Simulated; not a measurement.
# CaIn (Pm-3m): Grüneisen parameters, part 2 of 2

Wanted: mode Grüneisen parameters of CaIn (Pm-3m).

DFT PBEsol, scalar-relativistic, plane waves, PAW; PAW set soft_1.

So far, highest frequency (cm⁻¹): step 2 (phonons on a q mesh) 195; step 4 (volume ratio 0.97) 205.

### 5. Relaxing at another volume, volume ratio 1.03

The volume is scaled by 1.03 and held; symmetry leaves nothing to relax, so this is a single point. The modes can then be followed against volume.

Contents of input.yaml:

```yaml
crystal:
  lattice:
    - [3.8296844522, 0.0, 0.0]
    - [0.0, 3.8296844522, 0.0]
    - [0.0, 0.0, 3.8296844522]
  atoms:
    - { symbol: Ca, position: [0.0, 0.0, 0.0] }
    - { symbol: In, position: [0.5, 0.5, 0.5] }
kpoints:
  mp_grid: { grid: [12, 12, 12] }
hamiltonian:
  xc: pbesol
  pseudopotentials: { kind: paw, paw: { folder: soft_1 }, xc_functional: pbe }
scf:
  occupations: { method: methfessel_paxton, width: 0.2 }
output:
  forces: true
  stress: true
  eigenvalues: true
```

Launch:

```sh
> dft run input.yaml --threads 4 --pin off --max-ram 10240MiB --backend cpu --events-out ev --progress --plain --runs-dir out
```

Numbers of over 12 decimals in the logs are rounded to 6 here.

The log of the run:

```text
[...]
Crystal: 2 atoms, lattice volume = 56.168 Å³
Basis set: ecut = 420 eV, 1045 PW (Γ), exchange–correlation on 54×54×54 points (8 copies of the dense FFT grid, shifted against one another)
Bands: 16, of which v1, the nominal top of the filled ones, is band 12 counted from 1 (11 counted from 0)
Symmetry: 48 space group operations
[...]
k-points: 84 of 1728
[...]
--- Band table (eV; the first three rows and the last of 84) ---
  k-point 0: bands = [... 8 lower, -5.6015, 1.1474, 9.8032, 9.8032, 11.5953, 11.5953, 11.5953, 12.7875]
  k-point 1: bands = [... 8 lower, -5.6012, 1.2232, 9.4971, 9.8318, 11.4275, 11.4275, 11.5225, 12.7905]
  k-point 2: bands = [... 8 lower, -5.6003, 1.4474, 8.6484, 9.9130, 11.1105, 11.1105, 11.6335, 12.7989]
  k-point 83: bands = [... 8 lower, -5.5107, 6.1309, 7.2265, 7.2265, 7.2265, 12.0895, 12.0895, 12.0895]
[key lines of the parts left out:]
SCF converged after 8 iterations
Free energy (F): -7320.222525 eV
Fermi energy:    8.623997 eV
P = ⅓ Tr σ = -1.0815 GPa (-10.815 kbar)
```

Elapsed: 1.2 s, on 4 threads of Arm Neoverse V2, shared host; peak memory 0.36 GiB.

Numbers from this step:

- pressure: -1.081 GPa
- volume per atom: 28.08 Å³

The run ends at a pressure of -1.08 GPa.

### 6. Phonons at the other volume, volume ratio 1.03

The phonons are repeated at this volume on the same k and q meshes.

input.yaml, as its differences from that of step 5:

```diff
@@ -16,4 +16,11 @@
 output:
-  forces: true
-  stress: true
   eigenvalues: true
+phonons:
+  method: dfpt
+  qmesh: [4, 4, 4]
+  temperatures: { t_max: 1000, t_step: 50 }
+  qpath:
+    path:
+      - [[0.0, 0.0, 0.0], [0.0, 0.5, 0.0], [0.5, 0.5, 0.0], [0.0, 0.0, 0.0], [0.5, 0.5, 0.5], [0.0, 0.5, 0.0]]
+      - [[0.5, 0.5, 0.5], [0.5, 0.5, 0.0]]
+    npoints: 10
```

The log of the run:

```text
[...]
Crystal: 2 atoms, lattice volume = 56.168 Å³
Basis set: ecut = 420 eV, 1045 PW (Γ), exchange–correlation on 54×54×54 points (8 copies of the dense FFT grid, shifted against one another)
Bands: 16, of which v1, the nominal top of the filled ones, is band 12 counted from 1 (11 counted from 0)
Symmetry: 48 space group operations
k-points: 84 of 1728
[...]
k-point 83: bands = [... 8 lower, -5.5107, 6.1309, 7.2265, 7.2265, 7.2265, 12.0895, 12.0895, 12.0895]
[...]
ASR residual: 5.233e-5 → 0.000e0 eV/Å²; symmetrization residual: 9.428e-6 eV/Å²
  ASR residual per site (eV/Å²): 5.23e-5 1.06e-5
  Γ frequencies (cm⁻¹): 0.00 0.00 0.00 151.26 151.26 151.26
--- Phonons (arbitrary-q DFPT): 10 irreducible q on the 4×4×4 mesh ---
[...]
interpolated dispersion: 62 rows × 6 modes
[...]
[key lines of the parts left out:]
SCF converged after 10 iterations
Free energy (F): -7320.222525 eV
Fermi energy:    8.623999 eV
```

Elapsed: 5 min, on 4 threads; peak memory 2.2 GiB; 20 min of CPU time.

This step gave:

| Property | Result |
| --- | --- |
| sum-rule residual before enforcement | 5.23e-5 eV/Å² |
| highest frequency | 186.2 cm⁻¹ |
| mean frequency | 110.1 cm⁻¹ |
| Debye temperature (second moment) | 226 K |
| logarithmic mean frequency | 96.1 cm⁻¹ |
| highest optical zone-centre mode (no LO-TO term) | 151.3 cm⁻¹ |
| lowest optical zone-centre mode | 151.3 cm⁻¹ |
| lowest mode on the q mesh (acoustic ones at the zone centre apart) | 24.53 cm⁻¹ |
| zero-point energy per atom | 20.48 meV |
| heat capacity at 300 K | 24.25 J/(mol atoms K) |
| vibrational entropy at 300 K | 44.60 J/(mol atoms K) |
| widest gap in the phonon spectrum | 89.4, 122.6 cm⁻¹ |

The highest optical zone-centre mode (no LO-TO term) is 151.3 cm⁻¹, -8.0 cm⁻¹ against the base run.

### 7. Grüneisen parameters

The Grüneisen parameter of a mode is minus the logarithmic change of its frequency with volume, −d ln ω / d ln V; weighted by heat capacity it gives the expansion.

This step gave:

```
bulk modulus : 39.3 GPa
```

The phonon branches at the labelled points (cm⁻¹):

```
    point  branch 1  branch 2  branch 3  branch 4  branch 5  branch 6
        Γ         0         0         0       159       159       159
        X        73        86        86       145       145       186
        M        23        23        89       128       195       195
        Γ         0         0         0       159       159       159
        R        74        74        74       175       175       175
        X        73        86        86       145       145       186
jump to R        74        74        74       175       175       175
        M        23        23        89       128       195       195
```

The same for volume x 0.97:

```
point  branch 1  branch 2  branch 3  branch 4  branch 5  branch 6
    Γ         0         0         0       168       168       168
    X        77        90        90       152       152       194
    M        20        20        93       134       205       205
    Γ         0         0         0       168       168       168
    R        79        79        79       184       184       184
    X        77        90        90       152       152       194
    R        79        79        79       184       184       184
    M        20        20        93       134       205       205
```

The same for volume x 1.03:

```
point  branch 1  branch 2  branch 3  branch 4  branch 5  branch 6
    Γ         0         0         0       151       151       151
    X        68        82        82       138       138       178
    M        24        24        85       123       186       186
    Γ         0         0         0       151       151       151
    R        70        70        70       166       166       166
    X        68        82        82       138       138       178
    R        70        70        70       166       166       166
    M        24        24        85       123       186       186
```

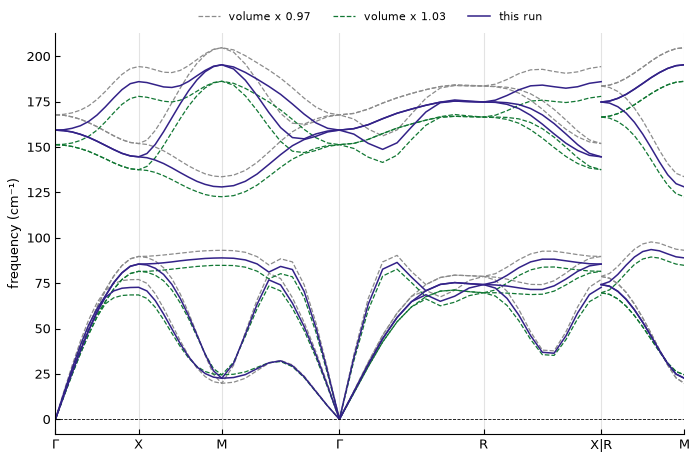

Phonon branches along the path; dashed: volume x 0.97 and volume x 1.03.

Mode Grueneisen parameter -dln(w)/dln(V), modes matched by rank; at Γ the acoustic branches take the value of a neighbouring point of the path. The mode Grüneisen parameters at the labelled points ():

```
    point  branch 1  branch 2  branch 3  branch 4  branch 5  branch 6
        Γ      1.54      1.54      1.88      1.71      1.71      1.71
        X      1.95      1.60      1.60      1.66      1.66      1.47
        M     -3.55     -3.55      1.56      1.43      1.58      1.58
        Γ      0.46      1.46      1.72      1.71      1.71      1.71
        R      2.02      2.02      2.02      1.63      1.63      1.63
        X      1.95      1.60      1.60      1.66      1.66      1.47
jump to R      2.02      2.02      2.02      1.63      1.63      1.63
        M     -3.55     -3.55      1.56      1.43      1.58      1.58
```

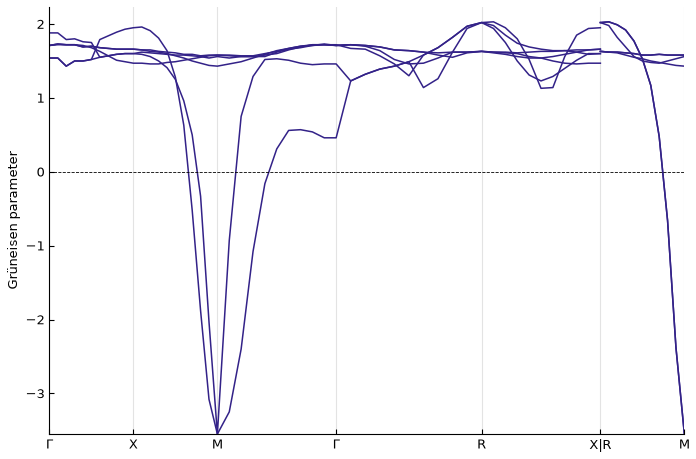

Mode grüneisen parameters along the path.

(dS/dlnV)/C_V. Thermodynamic Grueneisen parameter against temperature:

```
temperature (K)  thermodynamic Grueneisen parameter
             50                                1.33
            100                                1.42
            150                                1.43
            200                                1.44
            250                                1.44
            300                                1.45
            350                                1.45
            400                                1.45
            450                                1.45
            500                                1.45
            550                                1.45
            600                                1.45
            650                                1.45
            700                                1.45
            750                                1.45
            800                                1.45
            850                                1.45
            900                                1.45
            950                                1.45
           1000                                1.45
```

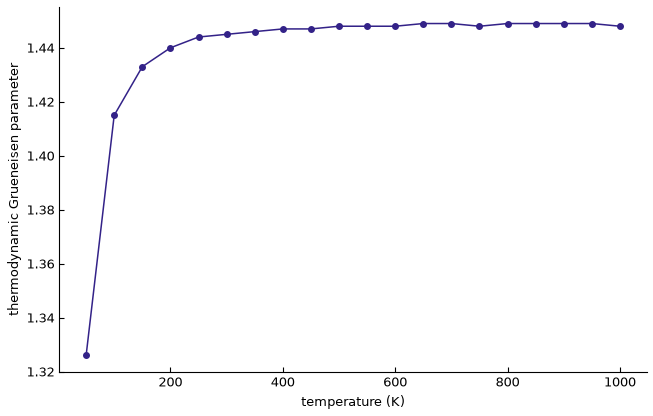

Thermodynamic Grueneisen parameter against temperature.

Gamma C_V/(B V) at the static volume. Volume expansion against temperature:

```
temperature (K)  volume expansion (1e-6/K)
             50                       24.3
            100                       42.6
            150                       49.2
            200                         52
            250                       53.4
            300                       54.2
            350                       54.6
            400                       55.0
            450                       55.2
            500                       55.3
            550                       55.5
            600                       55.5
            650                       55.6
            700                       55.7
            750                       55.7
            800                       55.7
            850                       55.8
            900                       55.8
            950                       55.8
           1000                       55.8
```

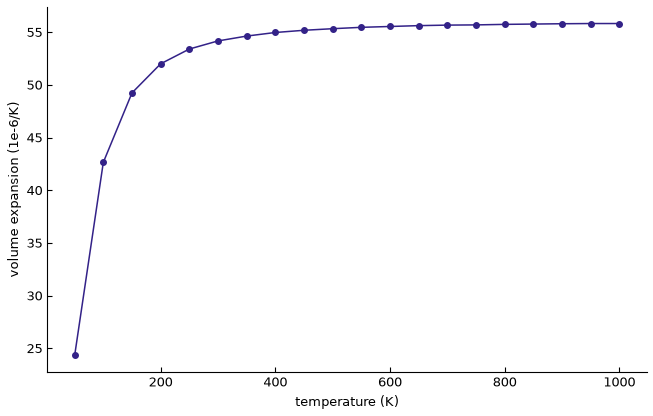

Volume expansion against temperature.

### 8. What came out

| Item | Value |
| --- | --- |
| bulk modulus | 39.3 GPa |
| thermodynamic Grüneisen parameter at 300 K | 1.445 |
| volume expansion at 300 K, estimated | 54.17 × 10⁻⁶ K⁻¹ |

**Reading.** By this estimate the volume grows by 54.2 × 10⁻⁶ per kelvin at 300 K. The highest optical mode at Γ goes from 168 to 151 cm⁻¹ as the cell grows, a Grüneisen parameter of 1.72. Mode parameters on the path run from -3.5 to 2.0, with a median of 1.6. Modes with negative values stiffen as the cell grows and pull against the expansion. Branches are matched by rank, so values near crossings are rough. The expansion is the Grüneisen estimate at the static volume, with the static bulk modulus. With no gap, or one that is small against the smearing, the frequencies hang on the k mesh and the smearing, most of all near Kohn anomalies. The phonon runs are without spin polarisation, although the cell has an odd electron count. The PAW files were made for PBE and serve the other functionals too.

[Logs are printed without paths, hosts, clocks, repeated set-up lines and the standing remarks that a program may print on its own settings, such as how far it seeks lower states.]

[Hosts, paths, dates, database ids (printed as entryN), source tags and the programs' standing remarks are cut or masked in the printed files.]
